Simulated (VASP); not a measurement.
# ZrC: electron bands, by element

ZrC in the cubic space group Fm3̄m; a = 4.671 Å. A PBEsol calculation by VASP (8 × 8 × 8 k-points). The size of the dots shows how much of each state lies on each element, as shares of the weight projected on atoms.

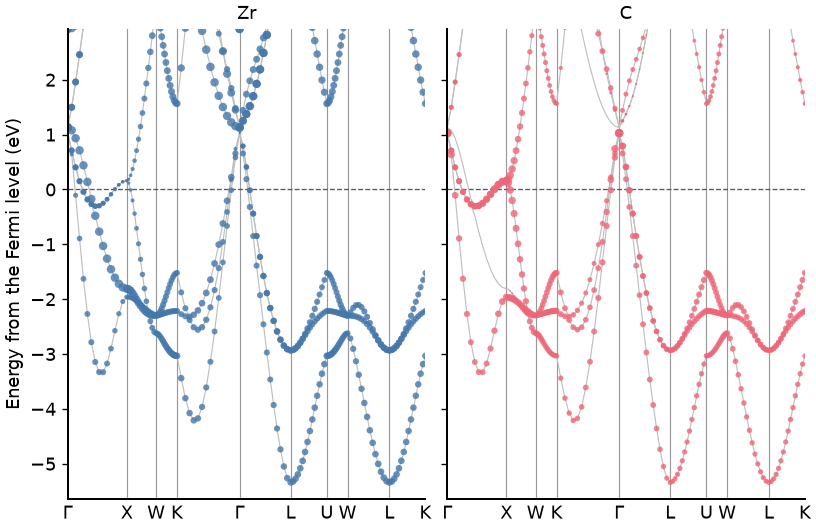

Within 0.3 eV of the Fermi level the states on these lines have 63 % of their weight on C and 37 % on Zr.

Measured cost: 16 s on 2 MPI ranks of Intel Xeon 6975P-C (Granite Rapids), shared host (VASP, SCF and bands, PBEsol, ZrC, 2 atoms, k-mesh 8×8×8, cutoff 520 eV).
